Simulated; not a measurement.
## Molecular dynamics, with input and output: HfMg₁₂Cl₄O₁₂ (part 2 of 2)

Continued. System: HfMg₁₂Cl₄O₁₂ (slab, 29 atoms in the cell). Method: DFT PBEsol, scalar-relativistic, plane waves, PAW, PAW set soft_1, no spin polarisation; cutoff 420 eV, 2×2×1 k-mesh, Fermi–Dirac smearing of 0.05 eV. The structure derives from an entry of the Crystallography Open Database. The input holds or restrains some coordinates. It belongs to a series of runs on one base structure; here: dynamics from the last frame of the run before.

### What the program printed, continued
```
md step    65: t =    65.00 fs  T =   398.5 K  F+E_penalty+E_count = -49542.70073264 eV  E_kin = 1.081637 eV  (12 SCF iters)
md step    66: t =    66.00 fs  T =   318.9 K  F+E_penalty+E_count = -49542.66956817 eV  E_kin = 0.865537 eV  (13 SCF iters)
md step    67: t =    67.00 fs  T =   319.5 K  F+E_penalty+E_count = -49542.64167966 eV  E_kin = 0.867249 eV  (13 SCF iters)
md step    68: t =    68.00 fs  T =   411.6 K  F+E_penalty+E_count = -49542.60739922 eV  E_kin = 1.117204 eV  (11 SCF iters)
md step    69: t =    69.00 fs  T =   389.7 K  F+E_penalty+E_count = -49542.56583574 eV  E_kin = 1.057817 eV  (12 SCF iters)
md step    70: t =    70.00 fs  T =   359.9 K  F+E_penalty+E_count = -49542.52915360 eV  E_kin = 0.976946 eV  (15 SCF iters)
md step    71: t =    71.00 fs  T =   383.3 K  F+E_penalty+E_count = -49542.50265248 eV  E_kin = 1.040390 eV  (12 SCF iters)
md step    72: t =    72.00 fs  T =   422.7 K  F+E_penalty+E_count = -49542.48751242 eV  E_kin = 1.147436 eV  (13 SCF iters)
md step    73: t =    73.00 fs  T =   463.4 K  F+E_penalty+E_count = -49542.47564959 eV  E_kin = 1.257838 eV  (12 SCF iters)
md step    74: t =    74.00 fs  T =   489.1 K  F+E_penalty+E_count = -49542.47371138 eV  E_kin = 1.327678 eV  (13 SCF iters)
md step    75: t =    75.00 fs  T =   527.7 K  F+E_penalty+E_count = -49542.48539006 eV  E_kin = 1.432544 eV  (12 SCF iters)
md step    76: t =    76.00 fs  T =   627.5 K  F+E_penalty+E_count = -49542.50029197 eV  E_kin = 1.703336 eV  (10 SCF iters)
md step    77: t =    77.00 fs  T =   590.7 K  F+E_penalty+E_count = -49542.51999843 eV  E_kin = 1.603396 eV  (15 SCF iters)
md step    78: t =    78.00 fs  T =   518.4 K  F+E_penalty+E_count = -49542.54457534 eV  E_kin = 1.407264 eV  (13 SCF iters)
md step    79: t =    79.00 fs  T =   555.3 K  F+E_penalty+E_count = -49542.56914900 eV  E_kin = 1.507389 eV  (13 SCF iters)
preconditioner: auto → LDOS  [metal: Δε(μ)=0.006 eV  Ē_g=12.830 eV  σ=0.050 eV  W_gap=0.03  n_scr=134 (ndim 8)  ℏωp=17.7 eV  f_vac=0.384  D(μ)=18.09/eV (n_scr^D=122)  β→1.0]
[...]
SCF iter  19: F=-49542.588575 eV  HF=-49542.588575 eV  |F-HF|=2.37e-9  |Δ(HF+E_count)|=   6.16e-9  Δρ=1.03e-6  dr2=8.14e-9  ethr=1.18e-11  ⟨swp⟩=5.0  Hψ=1921  notcnv=0
SCF 81 converged in 19 iterations: F = -49542.588575 eV  dr2 = 8.14e-9
md step    80: t =    80.00 fs  T =   584.1 K  F+E_penalty+E_count = -49542.58857525 eV  E_kin = 1.585458 eV  (19 SCF iters)
```

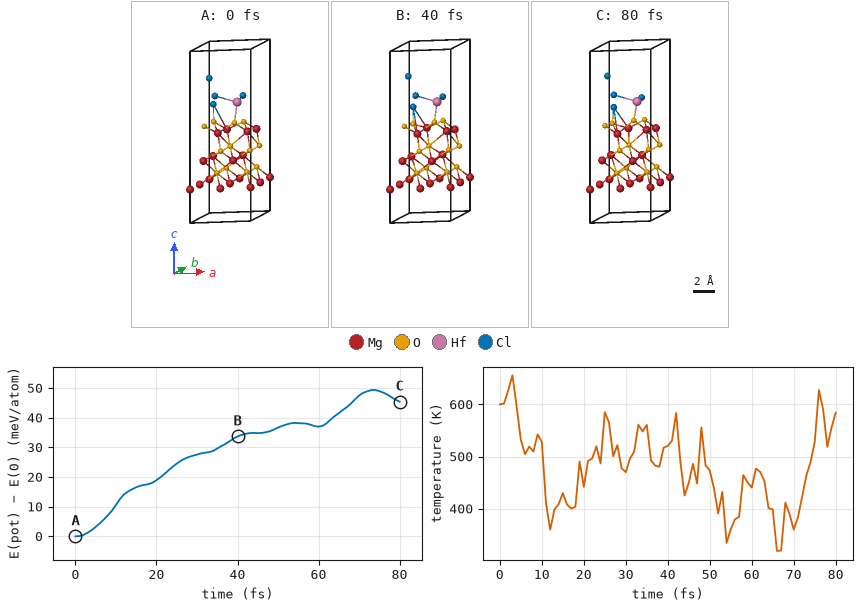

**Figure 1.** Frames of the molecular dynamics (ball-and-stick, simulation cell, with the vacuum cut short, seen slightly off an axis) above the curves, on which the letters mark them. The trajectory kept here has 81 frames over 80 fs. The temperature starts at 600 K, ranges from 319 to 656 K and averages 456 K over the second half. The potential energy ends 45.4 meV/atom above its first value. With the common drift removed, the root-mean-square displacement is 0.16 Å, and Cl26 has moved furthest (0.31 Å).

```
SCF converged after 19 iterations
Free energy (F): -49542.588575 eV
Harris-Foulkes:  -49542.588575 eV  (|F-HF|=2.37e-9)
Internal energy: -49542.434853 eV  (E = F + TS)
E sigma→0 (E₀):  -49542.511714 eV
Entropy (-TS):   -0.153722 eV (-5.301 meV/atom)
Fermi energy:    1.671941 eV
--- Per-component energies (eV) ---
  E_band       = -5519.458697
  E_kinetic    = 3911.965181
  E_local      = -170397.283770  (includes V_loc(G=0)·N_el)
  E_nonlocal   = 3172.272887
  E_hartree    = 80560.288885
  E_xc         = -1868.309984
  E_vxc        = -2235.540401  (∫ρ·V_xc dr)
  E_paw        = -15499.221275  (= ΣΔE_a)
  E_vpaw       = -1091.441159  (= ΣTr[D̂ρ^β])
  E_aug_tail   = 0.008260  (compensation charges beyond the density's cutoff)
  E_ewald      = 50575.150374
  E_core_change = 2.694588  (= ΣΔE_core)
  E_smearing   = -0.153722  (= −TS)
  E_closure    = -0.000000  (closes the sum)
  Σ components = -49542.588575   (vs F -49542.588575, Δ=0.00e0)
--- Forces (eV/Å), atoms counted from 1 ---
  atom   1  Mg     0.08169759    -0.08259518     1.08348190
  atom   2  O     -0.16084963     0.05074364    -0.63956525
  atom   3  Mg     0.06667801     0.00247924     1.21870106
  atom   4  O     -0.12410336     0.01206184    -0.96546047
  atom   5  Mg    -0.10182235    -0.03707979     1.18631820
  atom   6  O     -0.17733164     0.17368616    -0.98540011
  atom   7  Mg    -0.11999562     0.13357612     1.02579995
  atom   8  O     -0.25719713     0.05952891    -0.65225275
  atom   9  Mg     0.54601723     0.64363347     0.02202637
  atom  10  O     -0.55726522    -0.38703994     0.08620319
  atom  11  Mg    -0.25401947    -0.27429915     0.82520343
  atom  12  O      0.24971757     0.38519423    -0.34828344
  atom  13  Mg     1.05474401    -0.53058910    -0.62054370
  atom  14  O     -0.03213691    -0.34177110    -0.30266306
  atom  15  Mg     0.37054704    -0.02472161     0.05543733
  atom  16  O      0.34492074     0.36162474    -0.71611705
  atom  17  Mg    -0.25526744     0.30450996     0.23715424
  atom  18  O     -0.16883950    -0.20819840    -2.17038597
  atom  19  Mg    -1.18729766     0.63400332    -0.06040318
  atom  20  O     -0.67974027    -0.28032149     0.25728093
  atom  21  Mg     1.07843777    -1.26571004    -0.25587023
  atom  22  O     -1.08224368     0.22062611    -0.64746524
  atom  23  Mg    -0.24823666     1.29663463    -1.03641874
  atom  24  O      1.44055531    -0.94319454    -0.85646941
  atom  25  Hf    -0.98069185    -0.59160851     0.32832356
  atom  26  Cl    -0.57358780     0.29817000     3.40023912
  atom  27  Cl     0.82280520     0.26099011     1.01752420
  atom  28  Cl     0.90565996     0.14942475    -0.10364484
  atom  29  Cl    -0.00117302    -0.01977664    -0.38280638
  max |Σ_I F_I| component: 5.63e-5 eV/Å
--- MD trajectory: 80 steps, t = 0.0 → 80.0 fs ---
  final state: T = 584.1 K   F+E_penalty+E_count = -49542.58857525 eV   E_kin = 1.585458 eV
```

### Trajectory as extended XYZ (Å, eV, eV/Å), 3 of the 81 frames kept, from step=0 to step=80
```
29
Lattice="5.9765 0.0000 0.0000 2.9882 5.1758 0.0000 0.0000 0.0000 20.0997" Properties=species:S:1:pos:R:3:forces:R:3 step=0 time_fs=0.0 energy=-49543.90509 temperature=600.0
Mg    0.0000    0.0000    1.0000    0.0130   0.0190   1.1828
O     4.4824    4.3131    2.2199   -0.0068  -0.0056  -0.7823
Mg    1.4941    2.5879    1.0000   -0.0125  -0.0091   1.2151
O     2.9882    1.7253    2.2199   -0.0312   0.0845  -1.1238
Mg    2.9882    0.0000    1.0000   -0.0207  -0.0018   1.0962
O     7.4706    4.3131    2.2199   -0.0605   0.0383  -1.1844
Mg    4.4824    2.5879    1.0000    0.0022   0.0189   1.0764
O     5.9765    1.7253    2.2199   -0.0959   0.0820  -1.2936
Mg    5.9371    3.4794    3.5584    0.3049  -0.3630   0.2333
O     1.4219    2.5713    4.6139    0.8454   0.7971   0.1722
Mg    4.4394    0.9165    3.5477    0.5016  -0.3082  -0.1916
O    -0.0489    0.0662    4.6255    0.2604  -0.9530   0.3825
Mg    2.9750    3.4814    3.5923   -0.2318  -0.2442  -0.0736
O     4.4855    2.5212    4.6653   -0.6680   1.1634   0.2159
Mg    1.4958    0.8856    3.6000   -0.2559   0.0746  -0.0033
O     3.0264    0.0580    4.6439   -0.3599  -0.4850  -0.0462
Mg    3.0918    1.6962    6.1358   -0.4911  -0.9383  -0.0667
O     4.5474    0.8009    7.2543    0.2219  -0.1585   0.8934
Mg    4.5280    4.2584    6.0079    0.3070   1.0551   0.0786
O     6.0071    3.4269    6.8714    0.4991   0.6105   0.0636
Mg    6.0196    1.6683    6.2083    0.1517  -0.2310  -0.6077
O     1.5756    0.8336    7.0015    0.0712  -0.4314  -0.4098
Mg    7.4624    4.3739    5.9417   -0.1932  -0.4295   0.6461
O     3.0412    3.4237    6.9788   -0.3911   0.5977  -0.3308
Hf    4.8075    0.7275    9.2912   -0.0546  -0.6702  -2.1032
Cl    6.0633   -1.4522    8.6241   -0.6450   0.4987   0.0982
Cl    5.8011    2.7750    9.5515    0.3935  -0.0619   0.4305
Cl    2.6144    0.7996    9.9503    0.1678   0.1104   0.3096
Cl    5.8267   -0.6128   11.0449   -0.2215   0.1407   0.1226
29
Lattice="5.9765 0.0000 0.0000 2.9882 5.1758 0.0000 0.0000 0.0000 20.0997" Properties=species:S:1:pos:R:3:forces:R:3 step=40 time_fs=40.0 energy=-49542.92857 temperature=520.3
Mg    0.0000    0.0000    1.0000    0.0681   0.0739   1.0990
O     4.4824    4.3131    2.2199   -0.1319   0.1562  -0.9633
Mg    1.4941    2.5879    1.0000   -0.0891  -0.0771   1.1961
O     2.9882    1.7253    2.2199   -0.2545  -0.0596  -1.3597
Mg    2.9882    0.0000    1.0000   -0.1468  -0.0637   0.9574
O     7.4706    4.3131    2.2199   -0.3644   0.1578  -1.2128
Mg    4.4824    2.5879    1.0000    0.0535   0.0433   1.2849
O     5.9765    1.7253    2.2199   -0.1935  -0.0853  -1.4789
Mg    5.9125    3.4698    3.6341   -0.8670  -1.0215  -0.4008
O     1.4156    2.5912    4.5575    0.0457   0.1270   0.6123
Mg    4.2894    0.7949    3.4936    1.4964   1.4775   0.4835
O    -0.1793    0.0369    4.6853    0.2879   0.2371  -0.6751
Mg    2.8358    3.5043    3.5452    1.1974  -0.4657   0.6931
O     4.3837    2.6286    4.6695   -0.0982  -0.4298  -0.2125
Mg    1.4036    0.8392    3.5985   -0.7117   0.4132   0.0399
O     2.9045    0.0290    4.6403    0.0608  -0.0698   0.1366
Mg    3.0443    1.6804    6.0765   -0.0298   0.4283   0.0072
O     4.5537    0.8639    7.2996   -0.6873  -0.3865   0.4089
Mg    4.5603    4.4710    6.1319   -0.5621  -1.6883  -1.5580
O     5.9676    3.5264    6.9677    0.4380  -0.5966  -0.3780
Mg    5.9497    1.6792    6.2401    0.6127   0.6893  -0.4242
O     1.5836    0.8618    6.9980   -0.4184   1.7715   0.3466
Mg    7.3102    4.4304    5.8868    1.1665  -0.7232   1.0055
O     2.9832    3.5156    6.7267   -0.6851   0.7288   0.8841
Hf    4.7855    0.6828    9.3282    1.2873   0.0814  -2.1869
Cl    6.0668   -1.3023    8.3470   -0.2103  -0.9399   1.3496
Cl    5.7866    2.7979    9.4407    0.2243  -0.2832   0.4274
Cl    2.6833    0.7672   10.0015   -1.3423   0.3465   0.6337
Cl    5.7628   -0.5060   11.2136   -0.1463   0.1584  -0.7160
29
Lattice="5.9765 0.0000 0.0000 2.9882 5.1758 0.0000 0.0000 0.0000 20.0997" Properties=species:S:1:pos:R:3:forces:R:3 step=80 time_fs=80.0 energy=-49542.58858 temperature=584.1
Mg    0.0000    0.0000    1.0000    0.0817  -0.0826   1.0835
O     4.4824    4.3131    2.2199   -0.1608   0.0507  -0.6396
Mg    1.4941    2.5879    1.0000    0.0667   0.0025   1.2187
O     2.9882    1.7253    2.2199   -0.1241   0.0121  -0.9655
Mg    2.9882    0.0000    1.0000   -0.1018  -0.0371   1.1863
O     7.4706    4.3131    2.2199   -0.1773   0.1737  -0.9854
Mg    4.4824    2.5879    1.0000   -0.1200   0.1336   1.0258
O     5.9765    1.7253    2.2199   -0.2572   0.0595  -0.6523
Mg    5.8355    3.3780    3.6052    0.5460   0.6436   0.0220
O     1.4512    2.6357    4.6703   -0.5573  -0.3870   0.0862
Mg    4.4122    0.9295    3.4899   -0.2540  -0.2743   0.8252
O    -0.1664    0.0831    4.7144    0.2497   0.3852  -0.3483
Mg    2.8086    3.5746    3.6882    1.0547  -0.5306  -0.6205
O     4.3919    2.6326    4.7575   -0.0321  -0.3418  -0.3027
Mg    1.3791    0.8853    3.6587    0.3705  -0.0247   0.0554
O     2.9303   -0.0124    4.7276    0.3449   0.3616  -0.7161
Mg    3.0493    1.6760    6.0647   -0.2553   0.3045   0.2372
O     4.5126    0.9076    7.4760   -0.1688  -0.2082  -2.1704
Mg    4.6905    4.3282    6.1023   -1.1873   0.6340  -0.0604
O     6.1113    3.5084    7.0480   -0.6797  -0.2803   0.2573
Mg    5.9466    1.7736    6.3466    1.0784  -1.2657  -0.2559
O     1.6487    0.8552    7.0649   -1.0822   0.2206  -0.6475
Mg    7.4006    4.3424    6.0229   -0.2482   1.2966  -1.0364
O     2.9309    3.6040    6.7672    1.4406  -0.9432  -0.8565
Hf    4.7942    0.7081    9.3508   -0.9807  -0.5916   0.3283
Cl    6.1094   -1.3927    8.3266   -0.5736   0.2982   3.4002
Cl    5.6874    2.8291    9.3474    0.8228   0.2610   1.0175
Cl    2.5227    0.8311   10.0599    0.9057   0.1494  -0.1036
Cl    5.6697   -0.4960   11.2468   -0.0012  -0.0198  -0.3828
```

This output came from the following input.

### Input
```yaml
accuracy: low
crystal:
  lattice:
    - [5.976467, 0.0, 0.0]
    - [2.988233, 5.175772, 0.0]
    - [0.0, 0.0, 20.099706]
  atoms:
    - { symbol: Mg, position: [0.0, 0.0, 0.049752] }
    - { symbol: O, position: [0.3333333, 0.8333333, 0.1104464] }
    - { symbol: Mg, position: [0.0, 0.5, 0.049752] }
    - { symbol: O, position: [0.3333333, 0.3333333, 0.1104464] }
    - { symbol: Mg, position: [0.5, 0.0, 0.049752] }
    - { symbol: O, position: [0.8333333, 0.8333333, 0.1104464] }
    - { symbol: Mg, position: [0.5, 0.5, 0.049752] }
    - { symbol: O, position: [0.8333333, 0.3333333, 0.1104464] }
    - { symbol: Mg, position: [0.65728768, 0.67225465, 0.17703593] }
    - { symbol: O, position: [-0.0104736, 0.49678737, 0.22955188] }
    - { symbol: Mg, position: [0.65427392, 0.17707532, 0.17650355] }
    - { symbol: O, position: [-0.01457446, 0.01278602, 0.2301257] }
    - { symbol: Mg, position: [0.16146506, 0.67263695, 0.1787221] }
    - { symbol: O, position: [0.506972, 0.48711167, 0.23210811] }
    - { symbol: Mg, position: [0.16472566, 0.17110078, 0.1791056] }
    - { symbol: O, position: [0.50078356, 0.01119893, 0.23104089] }
    - { symbol: Mg, position: [0.35346205, 0.3277233, 0.30526969] }
    - { symbol: O, position: [0.68351679, 0.15474604, 0.36091555] }
    - { symbol: Mg, position: [0.34626108, 0.82275743, 0.29890533] }
    - { symbol: O, position: [0.67407909, 0.66210954, 0.34186562] }
    - { symbol: Mg, position: [0.84605039, 0.32232983, 0.30887558] }
    - { symbol: O, position: [0.18310569, 0.161059, 0.3483396] }
    - { symbol: Mg, position: [0.82610622, 0.84506548, 0.29561269] }
    - { symbol: O, position: [0.17811575, 0.66149118, 0.34721135] }
    - { symbol: Hf, position: [0.73413332, 0.14055917, 0.46225784] }
    - { symbol: Cl, position: [1.1548177, -0.28057923, 0.42906735] }
    - { symbol: Cl, position: [0.70257844, 0.53614893, 0.47520747] }
    - { symbol: Cl, position: [0.36020814, 0.15448434, 0.49504789] }
    - { symbol: Cl, position: [1.03413616, -0.11839578, 0.54950626] }
basis:
  ecutwfc: 420.0
kpoints:
  mp_grid: { grid: [2, 2, 1] }
hamiltonian:
  xc: pbesol
  pseudopotentials: { kind: paw, paw: { folder: soft_1 } }
scf:
  occupations: { method: fermi_dirac, width: 0.05 }
  lower_state_search: "off"
md:
  timestep: 1
  n_steps: 80
  ensemble: nvt_langevin
  temperature: 600.0
  initial_velocities: maxwell_boltzmann
  seed: 489690
  friction: 0.05
  constraints: [{ sites: [0, 1, 2, 3, 4, 5, 6, 7] }]
```

Launched with:
```bash
dft run input.yaml --threads 2 --pin off --max-ram 5120MiB --backend cpu --events-out ev --progress --plain --runs-dir out
```

### Summary

```csv
quantity,value
outcome,finished
mean temperature over the second half,456 K
trajectory,"80 steps, 80 fs"
ensemble,nvt_langevin
temperature in the input,600.0 K
time step,1 fs
electrons treated,246
potential energy (free energy of the electrons) (last step),−49542.5886 eV
Fermi energy (last step),1.672 eV
"largest force (length of the vector) (last step), held atoms and coordinates included",3.461 eV/Å
hardware,"2 threads of Intel Xeon @ 2.50GHz (Skylake/Cascade Lake), 12 GiB of memory available, shared host"
wall time,25 min (CPU time 47 min)
peak memory,1.6 GiB
```

The program warns: the PAW datasets were made with another functional. The input asks for low accuracy. Spin–orbit coupling is left out, which matters for Hf. The k-point mesh may be coarse for a cell of this size, so the results may not be converged. So short a trajectory is not equilibrated.
